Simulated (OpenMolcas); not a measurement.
**Single-point calculation, with input and output: CF2InN**

System: CF2InN, SMILES N#[C][In]([F])[F].
Method: MC-PDFT (ftPBE)/def2-SVPD (OpenMolcas 26.06).

A bond length was changed on purpose from its optimised value.

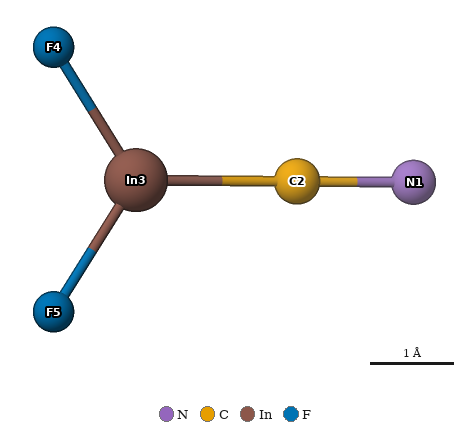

**Figure 1.** The structure as given in the input (ball-and-stick view, seen at a tilt; atoms are numbered from 1 in the order of the input). Sticks mark near contacts. Bond lengths as drawn: C–In 2.07 Å, C–N 1.50 Å and F–In 1.92 Å.

### Results in brief

| quantity | value |
| --- | --- |
| outcome | converged |
| total energy | −482.170147 hartree |
| basis functions | 118 |
| dipole moment | 0.32 debye |
| hardware | 1 thread of Arm Neoverse V1, 24 GiB of memory available, shared host |
| wall time | 7.2 s |
| peak memory | 0.096 GiB |

### Input file
```
&gateway
baslib=$CurrDir
coord
5
angstrom
N        1.469914      -1.802751       1.802881
C        0.724900      -0.890300       0.878600
In      -0.306000       0.372300      -0.400300
F       -1.872100      -0.154800      -1.375500
F        0.205100       2.191400      -0.733700
basis=def2-SVPD
group=NoSym
ricd
&seward
&rasscf
fileorb=$CurrDir/step2.RasOrb
spin=1
nactel=4 0 0
inactive=24
ras2=4
orblisting=Nothing
orbappear=Compact
&mcpdft
ksdft=FT:PBE
```

Command:
```bash
export MOLCAS_MEM=1860
pymolcas step8.inp > step8.log
```

### The program's output
```
--- Start Module: gateway ---

                                              &GATEWAY

                       available to each process: 1.9 GB of memory, 1 thread

 Basis Set     1 Label: N.DEF2-SVPD
 Basis set is read from library:.
 basistype.tbl is not found

 Basis Set     2 Label: C.DEF2-SVPD
 Basis set is read from library:.
 basistype.tbl is not found

 Basis Set     3 Label: IN.DEF2-SVPD
 Basis set is read from library:.
 basistype.tbl is not found

 Basis Set     4 Label: F.DEF2-SVPD
 Basis set is read from library:.
 basistype.tbl is not found

++    Symmetry information:
      ---------------------

                    Character Table for C1

                             E
                    a        1  x, y, xy, Rz, z, xz, Ry, yz, Rx, I
--

++    Basis set information:
      ----------------------

      Basis set label: N.DEF2-SVPD.........

      Electronic valence basis set:
      ------------------
      Associated Effective Charge   7.000000 au
      Associated Actual Charge      7.000000 au
      Nuclear Model: Point charge

      Shell  nPrim  nBasis  Cartesian Spherical Contaminant
         s       8       4        X
         p       4       2        X
         d       2       2                 X

      Basis set label: C.DEF2-SVPD.........

      Electronic valence basis set:
      ------------------
      Associated Effective Charge   6.000000 au
      Associated Actual Charge      6.000000 au
      Nuclear Model: Point charge

      Shell  nPrim  nBasis  Cartesian Spherical Contaminant
         s       8       4        X
         p       4       2        X
         d       2       2                 X

      Basis set label: IN.DEF2-SVPD....ECP.....

      Electronic valence basis set:
      ------------------
      Associated Effective Charge  21.000000 au
      Associated Actual Charge     49.000000 au
      Nuclear Model: Point charge

      Shell  nPrim  nBasis  Cartesian Spherical Contaminant
         s      11       5        X
         p       7       4        X
         d       7       3                 X

      Pseudo Potential specification:
      =======================================

      Number of Core Electrons:  28

      Potential  nTerms
           H       2
         s-H       4
         p-H       6
         d-H       6

      Effective Core Potential specification:
      =======================================

      Basis set label: F.DEF2-SVPD.........

      Electronic valence basis set:
      ------------------
      Associated Effective Charge   9.000000 au
      Associated Actual Charge      9.000000 au
      Nuclear Model: Point charge

      Shell  nPrim  nBasis  Cartesian Spherical Contaminant
         s       8       4        X
         p       5       3        X
         d       2       2                 X
--

++    Molecular structure info:
      -------------------------

                    ************************************************
                    **** Cartesian Coordinates / bohr, angstrom ****
                    ************************************************

     Center  Label                x              y              z                     x              y              z
        1      N1               2.777735      -3.406706       3.406951              1.469914      -1.802751       1.802881
        2      C2               1.369862      -1.682423       1.660313              0.724900      -0.890300       0.878600
        3      IN3             -0.578256       0.703545      -0.756457             -0.306000       0.372300      -0.400300
        4      F4              -3.537756      -0.292530      -2.599318             -1.872100      -0.154800      -1.375500
        5      F5               0.387583       4.141146      -1.386492              0.205100       2.191400      -0.733700

                    ***************************************
                    *    InterNuclear Distances / bohr    *
                    ***************************************

               1 N1            2 C2            3 IN3           4 F4            5 F5
    1 N1       0.000000
    2 C2       2.829487        0.000000
    3 IN3      6.744687        3.915200        0.000000
    4 F4       9.255204        6.645373        3.625871        0.000000
    5 F5       9.255268        6.645438        3.625864        6.044561        0.000000

                    *******************************************
                    *    InterNuclear Distances / angstrom    *
                    *******************************************

               1 N1            2 C2            3 IN3           4 F4            5 F5
    1 N1       0.000000
    2 C2       1.497300        0.000000
    3 IN3      3.569135        2.071835        0.000000
    4 F4       4.897643        3.516580        1.918728        0.000000
    5 F5       4.897677        3.516615        1.918724        3.198644        0.000000
--

            Nuclear Potential Energy            216.33800980 au

--- Stop Module: gateway /rc=_RC_ALL_IS_WELL_ ---

--- Start Module: seward ---

                                              &SEWARD

                       available to each process: 1.9 GB of memory, 1 thread

               SEWARD will generate:
                  Multipole Moment integrals up to order  2
                  Kinetic Energy integrals
                  Nuclear Attraction integrals (point charge)
                  One-Electron Hamiltonian integrals modified with ECP contributions
                  Velocity integrals
                  Pseudo Potential integrals
                  Orbital angular momentum around ( -0.3966   0.4811  -0.5311 )
                  Velocity quadrupole around ( -0.3966   0.4811  -0.5311 )
                  RI decomposed two-electron repulsion integrals stored Cholesky style
                   - acCD auxiliary basis
                   - CD Threshold:   1.00E-04

                   Integrals are discarded if absolute value <: 1.00E-14
                   Integral cutoff threshold is set to       <: 1.00E-16

            Nuclear Potential Energy            216.33800980 au

      Basis set specifications :
      Symmetry species         a
      Basis functions          118

--- Stop Module: seward /rc=_RC_ALL_IS_WELL_ ---
--- Module seward spent 1 second ---

--- Start Module: rasscf ---

                                              &RASSCF

                       available to each process: 1.9 GB of memory, 1 thread

      Header of the ONEINT file:
      --------------------------

      OrdInt status: non-squared

      Cartesian coordinates in angstrom:
      -----------------------------------------------------
      No.  Label        X            Y            Z
      -----------------------------------------------------
       1   N1         1.46991400  -1.80275100   1.80288100
       2   C2         0.72490000  -0.89030000   0.87860000
       3   IN3       -0.30600000   0.37230000  -0.40030000
       4   F4        -1.87210000  -0.15480000  -1.37550000
       5   F5         0.20510000   2.19140000  -0.73370000
      -----------------------------------------------------
      Nuclear repulsion energy =  216.33800980

++    Wave function specifications:
      -----------------------------

      Number of closed shell electrons          48
      Number of electrons in active shells       4
      Max number of holes in RAS1 space          0
      Max nr of electrons in RAS3 space          0
      Number of inactive orbitals               24
      Number of active orbitals                  4
      Number of secondary orbitals              90
      Spin quantum number                      0.0
      State symmetry                             1
--

++    Orbital specifications:
      -----------------------

      Symmetry species                           1
                                                 a
      Frozen orbitals                            0
      Inactive orbitals                         24
      Active orbitals                            4
      RAS1 orbitals                              0
      RAS2 orbitals                              4
      RAS3 orbitals                              0
      Secondary orbitals                        90
      Deleted orbitals                           0
      Number of basis functions                118
--

++    CI expansion specifications:
      ----------------------------

      Number of CSFs                            20
      Number of spin combinations               21
      Number of determinants                    36
      Number of root(s) required                 1
      Root chosen for geometry opt.              1
      CI root used                               1

      highest root included in the CI            1
      max. size of the explicit Hamiltonian     20
--

++    Optimization specifications:
      ----------------------------

      RASSCF algorithm: LK RI/DF
      Maximum number of macro iterations       200
      Maximum number of SX iterations          100
      Threshold for RASSCF energy            1.000E-08
      Threshold for max MO rotation          1.000E-01
      Threshold for max BLB element          1.000E-04
      Level shift parameter                  5.000E-01
      Make Quasi-Newton update
--

      The MO-coefficients are taken from the file:
      step2.RasOrb
      Title: RASSCF average (pseudo-natural) orbitals

      Total molecular charge    0.00

      ************************************************************************************************************************
      *                                            Wave function control section                                             *
      ************************************************************************************************************************

                                         RASSCF iterations: Energy and convergence statistics
                                         ----------------------------------------------------

          iter iter root      energy       change     param      element    value   shift minimum  type update hh:mm:ss
 Nr of preliminary CI iterations:   1
        1   1    3    1  -480.17742636    0.00E+00   2.14E-05   24  59 1  1.61E-05   0.19   0.00    SX    NO    0:00:00
        2   1    3    1  -480.17742637   -2.72E-09   1.17E-05   25  84 1  4.63E-06   0.19   0.00    SX    NO    0:00:00
        3   1    2    1  -480.17742637   -5.61E-10   5.61E-06   24  59 1  6.68E-06   0.19   0.00    SX    NO    0:00:00
        4   1    2    1  -480.17742637   -3.29E-10   3.31E-06   24  59 1  2.22E-06   0.19   0.00    SX    NO    0:00:00
      Convergence after  4 iterations
        5   1    2    1  -480.17742637   -8.52E-11   3.31E-06   24  59 1  2.77E-06   0.19   0.00    SX    NO    0:00:00

      ************************************************************************************************************************
                                                      Wave function printout:
                       occupation of active orbitals, and spin coupling of open shells (u,d: Spin up or down)
      ************************************************************************************************************************

      Note: transformation to natural orbitals
      has been made, which may change the order of the CSFs.

      printout of CI-coefficients larger than  0.05 for root  1
      energy=    -480.177426
      conf/sym  1111     Coeff  Weight
             1  2200  -0.91045 0.82893
             8  2002   0.23114 0.05342
            10  udud   0.20061 0.04025
            12  0220   0.23312 0.05435
            15  uudd  -0.07834 0.00614
            20  0022  -0.12207 0.01490

      Natural orbitals and occupation numbers for root  1
      sym 1:   1.813206   1.814823   0.187004   0.184968

      ************************************************************************************************************************
      *                                                    Final results                                                     *
      ************************************************************************************************************************

++    Final optimization conditions:
      ------------------------------

      Average CI energy                            -480.17742637
      RASSCF energy for state  1                   -480.17742637
      Super-CI energy                                -0.00000000
      RASSCF energy change                           -0.00000000
      Max change in MO coefficients               3.031E-06
      Max non-diagonal density matrix element     3.306E-06
      Maximum BLB matrix element                  2.774E-06
      (orbital pair  24,  59 in symmetry   1)
      Norm of electronic gradient            9.508E-06
--

      Final state energy(ies):
      ------------------------

::    RASSCF root number  1 Total energy:   -480.17742637
      Von Neumann Entropy (Root   1) =  0.89276

      Mulliken population analysis for root number:  1
      -----------------------------------------------

++    Molecular charges:
      ------------------

      Mulliken charges per centre
      ---------------------------

                N1      C2      IN3     F4      F5
      Total    7.2313  5.7957 19.3265  9.8233  9.8233

      N-E     -0.2313  0.2043  1.6735 -0.8233 -0.8233

      Total electronic charge=   52.000000

      Total            charge=   -0.000000
--

      Expectation values of various properties for root number:  1
      -----------------------------------------------------------

++    Molecular properties:
      ---------------------

      Charge (e):
                      =   -0.0000
      Dipole Moment (debye):
      Origin of the operator (angstrom)=   -0.2099    0.2546   -0.2810
                   X=  1.5910E-01               Y= -1.9452E-01               Z=  1.9676E-01           Total=  3.1916E-01
      Quadrupole Moment (debye*angstrom):
      Origin of the operator (angstrom)=   -0.2099    0.2546   -0.2810
                  XX= -4.9824E+01              XY= -4.9136E-01              XZ= -8.6349E+00              YY= -5.4254E+01
                  YZ=  6.0035E+00              ZZ= -4.7046E+01
      In traceless form (debye*angstrom)
                  XX=  8.2633E-01              XY= -7.3704E-01              XZ= -1.2952E+01              YY= -5.8193E+00
                  YZ=  9.0053E+00              ZZ=  4.9930E+00
--

      Average orbitals are written to the RASORB file
      Natural orbitals for root   1 are written to the RASORB.1 file
      Spin density orbitals for root   1 are written to the SPDORB.1 file

--- Stop Module: rasscf /rc=_RC_ALL_IS_WELL_ ---
--- Module rasscf spent 3 seconds ---

--- Start Module: mcpdft ---

                                              &MCPDFT

                       available to each process: 1.9 GB of memory, 1 thread

 ###############################################################################
 ###    WARNING: Deprecation warning: KSDF should be replaced                ###
 ###    with FUNC keyword                                                    ###
 ###############################################################################

++    Wave function specifications:
      -----------------------------

      Number of closed shell electrons          48
      Number of electrons in active shells       4
      Max number of holes in RAS1 space          0
      Max nr of electrons in RAS3 space          0
      Number of inactive orbitals               24
      Number of active orbitals                  4
      Number of secondary orbitals              90
      Spin quantum number                      0.0
      State symmetry                             1
      Number of CSFs                            20
      Number of RASSCF root(s) available         1
--

++    Orbital specifications:
      -----------------------

      Symmetry species                           1
                                                 a
      Frozen orbitals                            0
      Inactive orbitals                         24
      Active orbitals                            4
      RAS1 orbitals                              0
      RAS2 orbitals                              4
      RAS3 orbitals                              0
      Secondary orbitals                        90
      Deleted orbitals                           0
      Number of basis functions                118
--

++    MCPDFT specifications:
      ----------------------

      Cholesky decomposition                     On
      Type of calculation                        MC-PDFT
      On-Top Functional                          FT:PBE
      Exchange scaling factor                    1.00
      Correlation scaling factor                 1.00
      Wave function energy weight                0.00
--

      Numerical integration parameters
      --------------------------------
      Radial quadrature type:                         MHL
      Size of radial grid:                            75
      Lebedev angular grid:                           29
      Angular grid pruned with the crowding factor:  3.00E+00
                                 and fading factor:  6.00E+00
      Screening threshold for integral computation:   1.00E-11
      Radial quadrature accuracy:                     1.00E-25
      Maximum batch size:                             128
      AO values are stored on disk

++    DFT functional specifications:
      ------------------------------
      Using Libxc version: 6.2.2
      Please cite the following reference:
      S. Lehtola, C. Steigemann, M. J.T. Oliveira, and M. A.L. Marques.,  SoftwareX 7, 1–5 (2018) doi:10.1016/j.softx.2017.11.002

      * Perdew, Burke & Ernzerhof
        - J. P. Perdew, K. Burke, and M. Ernzerhof.,  Phys. Rev. Lett. 77, 3865 (1996) doi:10.1103/PhysRevLett.77.3865
        - J. P. Perdew, K. Burke, and M. Ernzerhof.,  Phys. Rev. Lett. 78, 1396 (1997) doi:10.1103/PhysRevLett.78.1396
      * Perdew, Burke & Ernzerhof
        - J. P. Perdew, K. Burke, and M. Ernzerhof.,  Phys. Rev. Lett. 77, 3865 (1996) doi:10.1103/PhysRevLett.77.3865
        - J. P. Perdew, K. Burke, and M. Ernzerhof.,  Phys. Rev. Lett. 78, 1396 (1997) doi:10.1103/PhysRevLett.78.1396
--
   File JOBOLD not found -- use JOBIPH.
      The MO-coefficients are taken from the file:
      JOBIPH
 Reference MC-SCF energies taken from JOBIPH

++    MC-PDFT RESULTS, STATE 0001
      ---------------------------

      MCSCF reference energy                                             -480.17742637

      Integrated total density:                                                 52.000
      Integrated alpha density before functional transformation:                26.000
      Integrated  beta density before functional transformation:                26.000
      Integrated alpha density  after functional transformation:                30.109
      Integrated  beta density  after functional transformation:                21.891
      Integrated alpha tau     before functional transformation:                 0.000
      Integrated  beta tau     before functional transformation:                 0.000
      Integrated alpha tau      after functional transformation:                 0.000
      Integrated  beta tau      after functional transformation:                 0.000
      NOTE:
      Densities after transformation are intermediate quantities
      and should not be interpreted as real spin densities

      Exchange energy scaling factor                                          1.000000
      Correlation energy scaling factor                                       1.000000

      Integrated alpha exchange energy                                      -28.263289
      Integrated beta  exchange energy                                      -19.493185
      Integrated  correlation   energy                                       -1.946102

      Nuclear Repulsion energy                                            216.33800980
      CASSCF contribution energy                                         -432.46756998
      On-top energy                                                       -49.70257687

      Total MCPDFT energy for state   1                                  -482.17014685
--

::    MCPDFT root number  1 Total energy:   -482.17014685

--- Stop Module: mcpdft /rc=_RC_ALL_IS_WELL_ ---
--- Module mcpdft spent 1 second ---

.##################.
.# Happy landing! #.
.##################.

    Timing: Wall=6.94 User=6.34 System=0.59
```

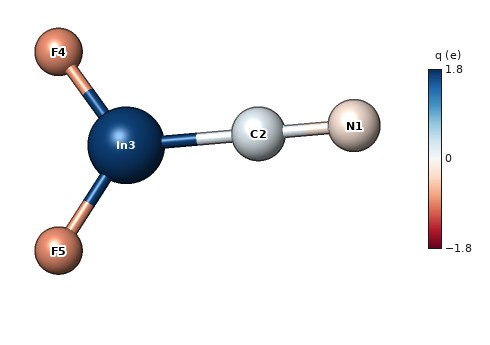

**Figure 2.** Mulliken charges, as the colour of each atom (ball-and-stick view, seen at a tilt; atoms are numbered from 1 in the order of the input). By element: N −0.23, C +0.20, In +1.67 and F −0.82 e.
